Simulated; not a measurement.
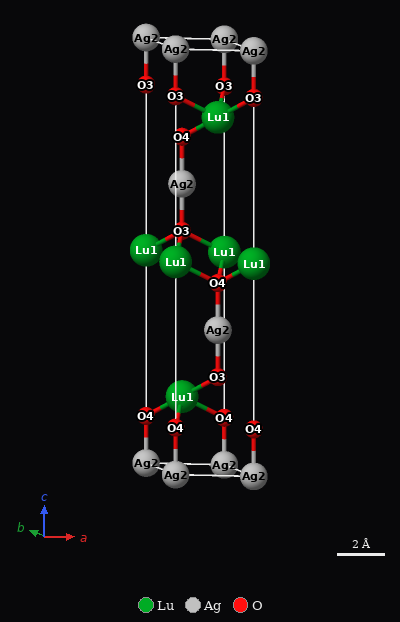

**Figure 1.** The structure as given in the input (ball-and-stick view of the cell 3 times as large as that of the calculation, set on its symmetry axes, seen slightly off an axis; atoms are numbered from 1 in the order of the input). An atom can appear more than once, as a periodic image. Near neighbours in the periodic cell (some may lie outside the picture): Lu has 6 O at 2.23 Å; Ag has 2 O at 2.06 Å; O has 1 Ag at 2.06 Å and 3 Lu at 2.23 Å.

## Run report: LuAgO2, phonon calculation (part 1 of 2)

System: LuAgO2 (R-3m, 4 atoms in the cell).
Method: DFT, PBEsol, all-electron LAPW, scalar-relativistic; harmonic phonons by finite displacements, no spin polarisation.

The structure derives from a Materials Project entry. It belongs to a series of runs on one base structure; here: volume scaled by 1.015. Figures and captions count atoms from 1; the log counts them from 0 in places.

Log
```
LAPW: plane waves up to 10.636 Å⁻¹, error target 1.0e-3 eV per atom; small_component_spin mean_spin; O in spheres of 0.884 Å, 8 of its electrons in bands, Dirac shells []; Ag in spheres of 1.110 Å, 35 of its electrons in bands, Dirac shells []; Lu in spheres of 1.197 Å, 43 of its electrons in bands, Dirac shells [] (how accurate: hamiltonian.pseudopotentials.lapw.basis_error, Limitations)
Engine: dft, aarch64-unknown-linux-gnu
Pseudopotentials: kind: all_electron
Pseudopotential: Lu, LAPW, valence charge 43, lapw/all_electron/scalar/gaussian/Lu, Koelling and Harmon's equation, gaussian nucleus
Pseudopotential: Ag, LAPW, valence charge 35, lapw/all_electron/scalar/gaussian/Ag, Koelling and Harmon's equation, gaussian nucleus
Pseudopotential: O, LAPW, valence charge 8, lapw/all_electron/scalar/gaussian/O, Koelling and Harmon's equation, gaussian nucleus
Functional definition: PBEsol
  exchange = pbesol_x
  correlation = pbesol_c
davidson cushion auto → on  (no smearing: the cushion is to keep the highest requested band from converging to the state above it; pin scf.eigensolver.cushion to override)
Crystal: 4 atoms, lattice volume = 62.308 Å³
Basis set: ecut = 431.003183613168 eV, 1245 PW (Γ), FFT grids on a1−a3, a2−a3, a3, exchange–correlation at level 2
Bands: 57, of which v1, the nominal top of the filled ones, is band 47 counted from 1 (46 counted from 0)
Symmetry: 12 space group operations
k-points: 32 of 216
Non-local potential: Lu, projectors of the file, none
Non-local potential: Ag, projectors of the file, none
Non-local potential: O, projectors of the file, none
Initial density: superposition of atomic densities (chi_scale 0.1, normalization cell, long waves kept (reshape's long-wave potential 0.12 eV rms))
Initial wavefunctions: plane waves of lowest kinetic energy (no species holds an atomic orbital)
Functional: x = pbesol(κ = 0.804, μ = 0.12345679012345678), c = pbesol(β = 0.046)
iter 1 solved again at ethr=1.15e-2 eV; its pass at ethr=1.00e-1 eV (dr2=1.08e1 eV) is discarded
SCF iter   1: F=—  HF=-544802.328296 eV  |F-HF|=—  |Δ(HF+E_count)|=         —  Δρ=1.08e-1  dr2=1.08e1  ethr=1.15e-2  ⟨swp⟩=2.0  Hψ=10935  notcnv=0
preconditioner: auto → Resta (q_TF=auto, 2.922 Å⁻¹)  ε∞=5.5  [insulator: Δε(μ)=0.891 eV  Ē_g=15.084 eV  n_scr=28 (ndim 8)  ℏωp=31.9 eV  f_vac=0.184  ε∞_Penn≈5.5]
iter 2 solved again at ethr=6.28e-4 eV; its pass at ethr=1.15e-2 eV (dr2=5.90e-1 eV) is discarded
SCF iter   2: F=—  HF=-544798.334336 eV  |F-HF|=—  |Δ(HF+E_count)|=    3.99e0  Δρ=2.55e-2  dr2=5.89e-1  ethr=6.28e-4  ⟨swp⟩=2.0  Hψ=9120  notcnv=0
SCF iter   3: F=—  HF=-544797.956450 eV  |F-HF|=—  |Δ(HF+E_count)|=   3.78e-1  Δρ=2.66e-2  dr2=9.55e-1  ethr=6.27e-4  ⟨swp⟩=3.0  Hψ=5654  notcnv=0
SCF iter   4: F=—  HF=-544797.891316 eV  |F-HF|=—  |Δ(HF+E_count)|=         —  Δρ=7.73e-3  dr2=8.14e-2  ethr=6.27e-4  ⟨swp⟩=3.0  Hψ=5372  notcnv=0
the basis was enlarged: its passes take 697.0 KiB over the memory plan, 1 of 1 planned eigensolver slots
SCF iter   5: F=—  HF=-544797.721848 eV  |F-HF|=—  |Δ(HF+E_count)|=   1.69e-1  Δρ=5.13e-3  dr2=1.36e-2  ethr=8.66e-5  ⟨swp⟩=3.0  Hψ=6029  notcnv=0
SCF iter   6: F=—  HF=-544797.717676 eV  |F-HF|=—  |Δ(HF+E_count)|=   4.17e-3  Δρ=1.87e-3  dr2=1.69e-3  ethr=1.45e-5  ⟨swp⟩=3.0  Hψ=5614  notcnv=0
SCF iter   7: F=—  HF=-544797.718040 eV  |F-HF|=—  |Δ(HF+E_count)|=   3.64e-4  Δρ=8.60e-4  dr2=9.53e-4  ethr=1.80e-6  ⟨swp⟩=3.0  Hψ=5879  notcnv=0
SCF iter   8: F=—  HF=-544797.718028 eV  |F-HF|=—  |Δ(HF+E_count)|=   1.16e-5  Δρ=3.32e-4  dr2=7.28e-5  ethr=1.01e-6  ⟨swp⟩=3.0  Hψ=5863  notcnv=0
SCF iter   9: F=—  HF=-544797.718081 eV  |F-HF|=—  |Δ(HF+E_count)|=   5.34e-5  Δρ=5.46e-5  dr2=2.96e-6  ethr=7.75e-8  ⟨swp⟩=3.1  Hψ=6082  notcnv=0
SCF iter  10: F=—  HF=-544797.718083 eV  |F-HF|=—  |Δ(HF+E_count)|=   1.21e-6  Δρ=1.83e-5  dr2=2.68e-7  ethr=3.15e-9  ⟨swp⟩=3.1  Hψ=6041  notcnv=0
SCF iter  11: F=—  HF=-544797.718083 eV  |F-HF|=—  |Δ(HF+E_count)|=   1.40e-7  Δρ=4.54e-6  dr2=1.52e-8  ethr=2.86e-10  ⟨swp⟩=3.0  Hψ=6038  notcnv=0
SCF iter  12: F=—  HF=-544797.718083 eV  |F-HF|=—  |Δ(HF+E_count)|=   7.45e-9  Δρ=2.40e-6  dr2=4.66e-9  ethr=2.38e-11 (applied; sched 1.62e-11)  ⟨swp⟩=3.0  Hψ=6167  notcnv=0
SCF iter  13: F=-544797.718083 eV  HF=-544797.718083 eV  |F-HF|=2.33e-10  |Δ(HF+E_count)|=   1.63e-9  Δρ=5.93e-7  dr2=3.22e-10  ethr=2.14e-11 (applied; sched 4.96e-12)  ⟨swp⟩=2.0  Hψ=5554  notcnv=0
SCF 1 converged in 13 iterations: F = -544797.718083 eV  dr2 = 3.22e-10
Symmetry: 2 space group operations
k-points: 68 of 216 (time reversal used)
Initial density: handed on by an earlier stage of this run
Initial wavefunctions: plane waves of lowest kinetic energy (no species holds an atomic orbital; no wavefunctions were taken with the density)
iter 1 solved again at ethr=3.23e-8 eV; its pass at ethr=1.00e-1 eV (dr2=3.04e-5 eV) is discarded
SCF iter   1: F=—  HF=-544797.717675 eV  |F-HF|=—  |Δ(HF+E_count)|=         —  Δρ=1.59e-4  dr2=9.23e-6  ethr=3.23e-8  ⟨swp⟩=6.0  Hψ=31784  notcnv=0
preconditioner: auto → Resta (q_TF=auto, 2.922 Å⁻¹)  ε∞=5.5  [insulator: Δε(μ)=2.104 eV  Ē_g=14.958 eV  n_scr=28 (ndim 8)  ℏωp=31.9 eV  f_vac=0.253  ε∞_Penn≈5.5]
SCF iter   2: F=—  HF=-544797.717675 eV  |F-HF|=—  |Δ(HF+E_count)|=   6.02e-7  Δρ=9.29e-5  dr2=6.60e-6  ethr=9.82e-9  ⟨swp⟩=2.1  Hψ=11787  notcnv=0
SCF iter   3: F=—  HF=-544797.717676 eV  |F-HF|=—  |Δ(HF+E_count)|=   5.69e-7  Δρ=5.24e-5  dr2=1.16e-6  ethr=7.02e-9  ⟨swp⟩=3.0  Hψ=11892  notcnv=0
SCF iter   4: F=—  HF=-544797.717676 eV  |F-HF|=—  |Δ(HF+E_count)|=   7.75e-8  Δρ=1.46e-5  dr2=1.77e-7  ethr=1.24e-9  ⟨swp⟩=3.0  Hψ=12091  notcnv=0
SCF iter   5: F=—  HF=-544797.717676 eV  |F-HF|=—  |Δ(HF+E_count)|=   2.54e-8  Δρ=5.54e-6  dr2=1.89e-8  ethr=1.88e-10  ⟨swp⟩=3.0  Hψ=12285  notcnv=0
SCF iter   6: F=—  HF=-544797.717676 eV  |F-HF|=—  |Δ(HF+E_count)|=   1.02e-8  Δρ=2.25e-6  dr2=3.37e-9  ethr=2.22e-11 (applied; sched 2.01e-11)  ⟨swp⟩=3.0  Hψ=12386  notcnv=0
SCF iter   7: F=—  HF=-544797.717676 eV  |F-HF|=—  |Δ(HF+E_count)|=   9.55e-9  Δρ=1.49e-6  dr2=1.53e-9  ethr=2.14e-11 (applied; sched 3.59e-12)  ⟨swp⟩=2.0  Hψ=11782  notcnv=0
SCF iter   8: F=-544797.717676 eV  HF=-544797.717676 eV  |F-HF|=0.00e0  |Δ(HF+E_count)|=   2.44e-9  Δρ=6.55e-7  dr2=3.79e-10  ethr=2.14e-11 (applied; sched 1.63e-12)  ⟨swp⟩=2.0  Hψ=11782  notcnv=0
SCF 2 converged in 8 iterations: F = -544797.717676 eV  dr2 = 3.79e-10
iter 1 solved again at ethr=1.03e-7 eV; its pass at ethr=1.00e-1 eV (dr2=9.68e-5 eV) is discarded
SCF iter   1: F=—  HF=-544797.717655 eV  |F-HF|=—  |Δ(HF+E_count)|=         —  Δρ=3.21e-4  dr2=7.64e-5  ethr=1.03e-7  ⟨swp⟩=5.0  Hψ=30710  notcnv=0
SCF iter   2: F=—  HF=-544797.717637 eV  |F-HF|=—  |Δ(HF+E_count)|=   1.82e-5  Δρ=1.74e-4  dr2=3.99e-5  ethr=8.13e-8  ⟨swp⟩=2.0  Hψ=11782  notcnv=0
SCF iter   3: F=—  HF=-544797.717634 eV  |F-HF|=—  |Δ(HF+E_count)|=   3.11e-6  Δρ=1.14e-4  dr2=1.19e-5  ethr=4.24e-8  ⟨swp⟩=2.8  Hψ=11841  notcnv=0
SCF iter   4: F=—  HF=-544797.717632 eV  |F-HF|=—  |Δ(HF+E_count)|=   1.63e-6  Δρ=3.89e-5  dr2=3.11e-6  ethr=1.27e-8  ⟨swp⟩=2.8  Hψ=11871  notcnv=0
SCF iter   5: F=—  HF=-544797.717632 eV  |F-HF|=—  |Δ(HF+E_count)|=   2.10e-7  Δρ=1.93e-5  dr2=3.39e-7  ethr=3.31e-9  ⟨swp⟩=3.0  Hψ=12209  notcnv=0
iter 6 solved again at ethr=3.41e-11 eV; its pass at ethr=3.60e-10 eV (dr2=3.20e-8 eV) is discarded
SCF iter   6: F=—  HF=-544797.717632 eV  |F-HF|=—  |Δ(HF+E_count)|=   7.38e-8  Δρ=6.62e-6  dr2=3.20e-8  ethr=3.41e-11  ⟨swp⟩=2.0  Hψ=21082  notcnv=0
SCF iter   7: F=—  HF=-544797.717632 eV  |F-HF|=—  |Δ(HF+E_count)|=   1.42e-8  Δρ=3.21e-6  dr2=8.24e-9  ethr=3.41e-11  ⟨swp⟩=3.0  Hψ=12929  notcnv=0
SCF iter   8: F=-544797.717632 eV  HF=-544797.717632 eV  |F-HF|=9.31e-10  |Δ(HF+E_count)|=   1.18e-8  Δρ=1.24e-6  dr2=9.89e-10  ethr=2.27e-11 (applied; sched 8.76e-12)  ⟨swp⟩=3.0  Hψ=12438  notcnv=0
SCF 3 converged in 8 iterations: F = -544797.717632 eV  dr2 = 9.89e-10
iter 1 solved again at ethr=3.27e-7 eV; its pass at ethr=1.00e-1 eV (dr2=3.07e-4 eV) is discarded
SCF iter   1: F=—  HF=-544797.717713 eV  |F-HF|=—  |Δ(HF+E_count)|=         —  Δρ=5.41e-4  dr2=3.04e-4  ethr=3.27e-7  ⟨swp⟩=4.7  Hψ=29233  notcnv=0
preconditioner: auto → Resta (q_TF=auto, 2.922 Å⁻¹)  ε∞=5.5  [insulator: Δε(μ)=2.095 eV  Ē_g=14.959 eV  n_scr=28 (ndim 8)  ℏωp=31.9 eV  f_vac=0.254  ε∞_Penn≈5.5]
SCF iter   2: F=—  HF=-544797.717631 eV  |F-HF|=—  |Δ(HF+E_count)|=   8.24e-5  Δρ=3.26e-4  dr2=1.13e-4  ethr=3.23e-7  ⟨swp⟩=2.0  Hψ=11783  notcnv=0
SCF iter   3: F=—  HF=-544797.717602 eV  |F-HF|=—  |Δ(HF+E_count)|=   2.89e-5  Δρ=1.58e-4  dr2=2.17e-5  ethr=1.21e-7  ⟨swp⟩=3.0  Hψ=12682  notcnv=0
iter 4 solved again at ethr=2.19e-9 eV; its pass at ethr=2.31e-8 eV (dr2=2.05e-6 eV) is discarded
SCF iter   4: F=—  HF=-544797.717591 eV  |F-HF|=—  |Δ(HF+E_count)|=   1.06e-5  Δρ=5.01e-5  dr2=2.05e-6  ethr=2.19e-9  ⟨swp⟩=2.0  Hψ=20628  notcnv=0
SCF iter   5: F=—  HF=-544797.717591 eV  |F-HF|=—  |Δ(HF+E_count)|=   6.05e-8  Δρ=1.88e-5  dr2=2.14e-7  ethr=2.18e-9  ⟨swp⟩=3.0  Hψ=12237  notcnv=0
SCF iter   6: F=—  HF=-544797.717591 eV  |F-HF|=—  |Δ(HF+E_count)|=   5.19e-8  Δρ=9.19e-6  dr2=5.00e-8  ethr=2.28e-10  ⟨swp⟩=3.0  Hψ=11971  notcnv=0
SCF iter   7: F=—  HF=-544797.717591 eV  |F-HF|=—  |Δ(HF+E_count)|=   2.96e-8  Δρ=3.06e-6  dr2=6.15e-9  ethr=5.32e-11  ⟨swp⟩=3.0  Hψ=12669  notcnv=0
SCF iter   8: F=—  HF=-544797.717591 eV  |F-HF|=—  |Δ(HF+E_count)|=   5.70e-9  Δρ=7.02e-7  dr2=4.91e-10  ethr=2.21e-11 (applied; sched 6.55e-12)  ⟨swp⟩=3.0  Hψ=12297  notcnv=0
SCF iter   9: F=—  HF=-544797.717591 eV  |F-HF|=—  |Δ(HF+E_count)|=   3.14e-9  Δρ=4.03e-7  dr2=1.47e-10  ethr=2.14e-11 (applied; sched 1.00e-12)  ⟨swp⟩=2.0  Hψ=11780  notcnv=0
SCF iter  10: F=-544797.717591 eV  HF=-544797.717591 eV  |F-HF|=0.00e0  |Δ(HF+E_count)|=  9.31e-10  Δρ=2.85e-7  dr2=7.18e-11  ethr=2.14e-11 (applied; sched 1.00e-12)  ⟨swp⟩=2.0  Hψ=11780  notcnv=0
SCF 4 converged in 10 iterations: F = -544797.717591 eV  dr2 = 7.18e-11
iter 1 solved again at ethr=3.58e-7 eV; its pass at ethr=1.00e-1 eV (dr2=3.36e-4 eV) is discarded
```

Run time: the PBEsol phonon run behind this took 13 min of wall time on one thread of Arm Neoverse V2, with a peak memory of 0.95 GiB. The command was `dft run input.yaml --threads 1 --pin off --max-ram 3072MiB --backend cpu --events-out ev --progress --plain --runs-dir out`. The host was shared, so the time is rough. The program was a development build.
